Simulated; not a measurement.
## Run report: Rh, single-point calculation

The run: single-point calculation of Rh (4 atoms in the cell). Method and program: DFT, PBE, plane waves, PAW, no spin polarisation.

The structure derives from a Materials Project entry. Some settings of this run were made unusual or wrong on purpose. Figures and captions count atoms from 1; the log counts them from 0 in places.

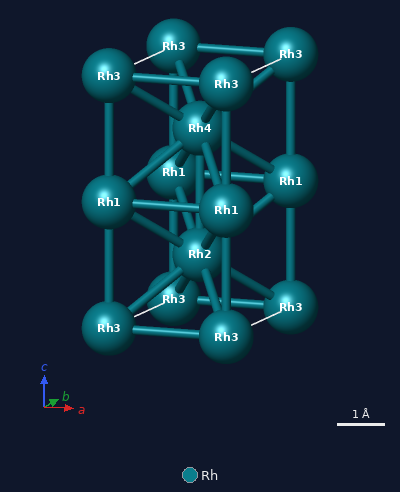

Figure 1. The structure as given in the input (ball-and-stick view of the reduced cell, seen slightly off an axis; atoms are numbered from 1 in the order of the input). An atom can appear more than once, as a periodic image. Near neighbours in the periodic cell (some may lie outside the picture): Rh has 12 Rh at 2.70 to 2.75 Å.

### What the run reported

```csv
quantity,value
outcome,converged
space group (tolerance 0.01 Å),C2/m (12)
electrons treated,68
free energy,−25636.5542 eV
Fermi energy,22.935 eV
gap on the k-point mesh,none (metallic)
pressure,61.67 GPa
largest force (length of the vector),under 0.001 eV/Å
hardware,"8 threads of Intel Xeon (Granite Rapids), 192 GiB of memory available, shared host"
wall time,3.5 s (CPU time 23 s)
peak memory,1.1 GiB
```

### What went wrong

The input was spoiled on purpose: a smearing of electronvolts (`scf.occupations`). So wide a smearing fills empty bands and washes out gaps and moments. The program still converged, but the numbers can't be taken as results for the intended system.

### Input file
```yaml
crystal:
  lattice:
    - [4.6432909551, 0.0, -0.015680719]
    - [0.0, 5.508621624, 0.0]
    - [-1.5552009015, 0.0, 2.212660578]
  atoms:
    - { symbol: Rh, position: [0.0, 0.5, 0.0] }
    - { symbol: Rh, position: [0.5, 0.75, 0.0] }
    - { symbol: Rh, position: [0.0, 0.0, 0.0] }
    - { symbol: Rh, position: [0.5, 0.25, 0.0] }
basis:
  ecutwfc: 420
kpoints:
  mp_grid: { grid: [8, 7, 16] }
hamiltonian:
  xc: pbe
scf:
  occupations: { method: fermi_dirac, width: 2.0 }
  max_iter: 100
output:
  forces: true
  eigenvalues: true
  stress: true
```

Launched with:
```bash
dft run input.yaml --threads 8 --pin off --max-ram 20480MiB --backend cpu --events-out ev --progress --plain --runs-dir out
```

### Log
```
band count auto-derived: 73 (N_el = 68.0; filled up to band 34; 41 by the electrons, moments and atoms)
Engine: dft, x86_64-unknown-linux-gnu
Pseudopotentials: kind: paw
Pseudopotential: Rh, paw, valence charge 17, recommended cutoff 420 eV (normal), Rh.paw
Functional definition: PBE
  parameter kappa = 0.804
  parameter beta = 0.06672455060314922
  exchange = pbe_x(kappa = kappa, mu = beta*pi^2/3)
  correlation = pbe_c(beta = beta)
Crystal: 4 atoms, lattice volume = 56.461 Å³
Basis set: ecut = 420 eV, 1107 PW (Γ), exchange–correlation on 64×80×40 points (8 copies of the dense FFT grid, shifted against one another)
Bands: 73, of which v1, the nominal top of the filled ones, is band 34 counted from 1 (33 counted from 0)
Symmetry: 16 space group operations
Space group: C2/m (ITA 12), of the structure as read, at distance tolerance 3.8e-5 Å
k-points: 264 of 896
Non-local potential: Rh, projectors of the file, l = 0: 3, l = 1: 2, l = 2: 2, l = 3: 1
PAW form: soft (Blöchl's): semilocal exchange-correlation on the pseudo side does not see the compensation charge
PAW one-centre angular grid: Rh, 590 points (default); XC on 64 Gauss nodes
Initial density: superposition of atomic densities (neutral atoms: chi_scale 0, normalization atom), corrected by the library's trained network
Initial wavefunctions: pseudopotential atomic-orbital guess
Functional: x = pbe(κ = 0.804, μ = 0.2195149727645171), c = pbe(β = 0.06672455060314922)
SCF iter   1: F=—  HF=-25636.616851 eV  |F-HF|=—  |Δ(HF+E_count)|=         —  Δρ=3.22e-2  dr2=2.24e-1  ethr=1.77e-3  ⟨swp⟩=8.0  Hψ=82391  notcnv=0
preconditioner: auto → Kerker (q_TF=auto, 2.814 Å⁻¹)  [metal: Δε(μ)=0.026 eV  Ē_g=24.668 eV  σ=2.000 eV  W_gap=0.00  n_scr=16 (ndim 8)  ℏωp=29.7 eV  f_vac=0.000  D(μ)=3.20/eV (n_scr^D=32)]
SCF iter   2: F=—  HF=-25636.563401 eV  |F-HF|=—  |Δ(HF+E_count)|=   5.34e-2  Δρ=1.56e-2  dr2=4.35e-2  ethr=3.29e-4  ⟨swp⟩=1.0  Hψ=22176  notcnv=0
SCF iter   3: F=—  HF=-25636.553982 eV  |F-HF|=—  |Δ(HF+E_count)|=   9.42e-3  Δρ=2.22e-3  dr2=6.76e-4  ethr=6.39e-5  ⟨swp⟩=2.1  Hψ=29406  notcnv=0
SCF iter   4: F=—  HF=-25636.554201 eV  |F-HF|=—  |Δ(HF+E_count)|=   2.20e-4  Δρ=2.09e-4  dr2=1.17e-5  ethr=9.94e-7  ⟨swp⟩=1.7  Hψ=19497  notcnv=0
SCF iter   5: F=—  HF=-25636.554198 eV  |F-HF|=—  |Δ(HF+E_count)|=   3.59e-6  Δρ=6.19e-5  dr2=1.88e-6  ethr=1.71e-8  ⟨swp⟩=2.4  Hψ=23772  notcnv=0
SCF iter   6: F=-25636.554197 eV  HF=-25636.554197 eV  |F-HF|=6.76e-9  |Δ(HF+E_count)|=   3.53e-7  Δρ=1.35e-5  dr2=6.43e-8  ethr=1.47e-10  ⟨swp⟩=6.7  Hψ=81558  notcnv=0
SCF 1 converged in 6 iterations: F = -25636.554197 eV  dr2 = 6.43e-8
  greatest PAW one-centre occupation: 1.000 electrons in one spin orbital (limit 2), on the Rh atom at site 3 (counted from 0), in its partial waves of l = 0
SCF converged after 6 iterations
Free energy (F): -25636.554197 eV
Harris-Foulkes:  -25636.554197 eV  (|F-HF|=6.76e-9)
Internal energy: -25595.649613 eV  (E = F + TS)
E sigma→0 (E₀):  -25616.101905 eV
Entropy (-TS):   -40.904585 eV (-10226.146 meV/atom)
Fermi energy:    22.934645 eV
--- Per-component energies (eV) ---
  E_band       = -355.485046
  E_kinetic    = 2303.998407
  E_local      = -6404.687996  (includes V_loc(G=0)·N_el)
  E_nonlocal   = 1432.010111
  E_hartree    = 2256.929309
  E_xc         = -885.871371
  E_vxc        = -1111.935267  (∫ρ·V_xc dr)
  E_paw        = -14351.513186  (= ΣΔE_a)
  E_vpaw       = -1088.744774  (= ΣTr[D̂ρ^β])
  E_aug_tail   = 0.003468  (compensation charges beyond the density's cutoff)
  E_ewald      = -9946.518354
  E_smearing   = -40.904585  (= −TS)
  E_closure    = 0.000000  (closes the sum)
  Σ components = -25636.554197   (vs F -25636.554197, Δ=0.00e0)
--- Forces (eV/Å), atoms counted from 1 ---
  atom   1  Rh     0.00000000     0.00000000     0.00000000
  atom   2  Rh     0.00000000     0.00000000     0.00000000
  atom   3  Rh     0.00000000     0.00000000     0.00000000
  atom   4  Rh     0.00000000     0.00000000     0.00000000
  max |Σ_I F_I| component: 3.10e-26 eV/Å
--- Stress (GPa, compression-positive) ---
       63.777326      -0.000000      -0.725239
        0.000000      58.715729       0.000000
       -0.725239       0.000000      62.512487
  P = ⅓ Tr σ = 61.6685 GPa (616.685 kbar)
--- Band table (eV; the first three rows and the last of 264) ---
  k-point 0: bands = ["-56.8532", "-56.7547", "-56.7547", "-56.7123", "-25.0244", "-24.8411", "-24.8411", "-24.6760", "-24.6760", "-24.6642", "-24.6329", "-24.4796", "-24.4796", "-24.3925", "-24.3816", "-24.3748", "13.8794", "15.6399", "16.0436", "17.4025", "17.4025", "18.1341", "18.1341", "18.3373", "18.3373", "18.6822", "18.8870", "18.9887", "20.0577", "20.0577", "20.7459", "20.7895", "20.7895", "20.9714", "22.3355", "22.8070", "22.8203", "24.5006", "24.5006", "25.1645", "34.0031", "34.2371", "34.8919", "34.8919", "34.9103", "35.5867", "35.5867", "37.4770", "40.6600", "40.6600", "42.2026", "42.7231", "43.0471", "43.8023", "44.1132", "44.1132", "44.4380", "45.8570", "45.8570", "48.3732", "50.2993", "50.2993", "51.0565", "52.9518", "53.1270", "53.6546", "55.3600", "55.3600", "56.5303", "56.5303", "56.6815", "56.6815", "57.2047"]
  k-point 1: bands = ["-56.8493", "-56.7534", "-56.7534", "-56.7135", "-25.0123", "-24.8589", "-24.8589", "-24.6596", "-24.6596", "-24.6581", "-24.6418", "-24.4889", "-24.4889", "-24.4074", "-24.3964", "-24.3795", "14.0345", "15.7411", "16.1345", "17.2889", "17.2889", "18.1499", "18.1499", "18.2915", "18.2915", "18.7411", "18.8193", "19.0520", "20.1004", "20.1004", "20.7139", "20.9321", "21.0776", "21.0776", "22.1816", "22.2651", "22.7467", "24.5114", "24.5114", "25.5157", "34.1220", "34.1305", "34.1305", "34.5811", "34.6756", "36.3704", "36.3704", "37.6980", "40.1111", "40.1111", "41.9250", "42.4277", "43.2331", "43.7196", "44.2913", "44.2913", "44.8792", "46.0057", "46.0057", "49.2377", "50.6228", "50.6228", "50.9879", "52.3285", "52.6049", "52.9734", "54.6513", "54.6513", "55.7595", "55.7595", "56.6498", "57.6965", "57.6965"]
  k-point 2: bands = ["-56.8380", "-56.7495", "-56.7495", "-56.7171", "-24.9820", "-24.8925", "-24.8925", "-24.6627", "-24.6404", "-24.6332", "-24.6332", "-24.5127", "-24.5127", "-24.4838", "-24.4073", "-24.3900", "14.4750", "16.0137", "16.4162", "17.0149", "17.0149", "17.9861", "17.9861", "18.5087", "18.5087", "18.6527", "18.8850", "19.2193", "20.1587", "20.1587", "20.6576", "20.8495", "21.2081", "21.6784", "21.7280", "21.7280", "22.6546", "24.6014", "24.6014", "26.0237", "33.1446", "33.1446", "33.5669", "35.0580", "35.5200", "37.4296", "37.4296", "38.2669", "39.0833", "39.0833", "40.2845", "43.0768", "43.2074", "43.6428", "43.6428", "43.8453", "46.2857", "47.1598", "47.1598", "49.3382", "50.7393", "51.1622", "51.3566", "51.3566", "51.5964", "52.6014", "53.1558", "53.1558", "55.0274", "55.4876", "55.4876", "57.6424", "57.8264"]
  k-point 263: bands = ["-56.7365", "-56.7365", "-56.7303", "-56.7303", "-24.9518", "-24.9518", "-24.9188", "-24.9188", "-24.6564", "-24.6564", "-24.6492", "-24.6492", "-24.5855", "-24.5855", "-24.5602", "-24.5602", "16.3503", "16.3503", "16.6621", "16.6621", "16.8488", "16.8488", "17.0744", "17.0744", "19.1095", "19.1095", "20.0928", "20.0928", "21.2786", "21.2786", "21.7320", "21.7320", "21.7547", "21.7547", "22.1812", "22.1812", "25.0382", "25.0382", "25.1229", "25.1229", "34.9623", "34.9623", "35.0728", "35.0728", "35.5041", "35.5041", "35.6918", "35.6918", "35.9846", "35.9846", "37.2581", "37.2581", "44.4071", "44.4071", "44.5660", "44.5660", "45.8369", "45.8369", "46.1105", "46.1105", "50.4256", "50.4256", "50.5740", "50.5740", "52.9430", "52.9430", "54.5042", "54.5042", "55.7899", "55.7899", "56.1731", "56.1731", "58.4368"]
```
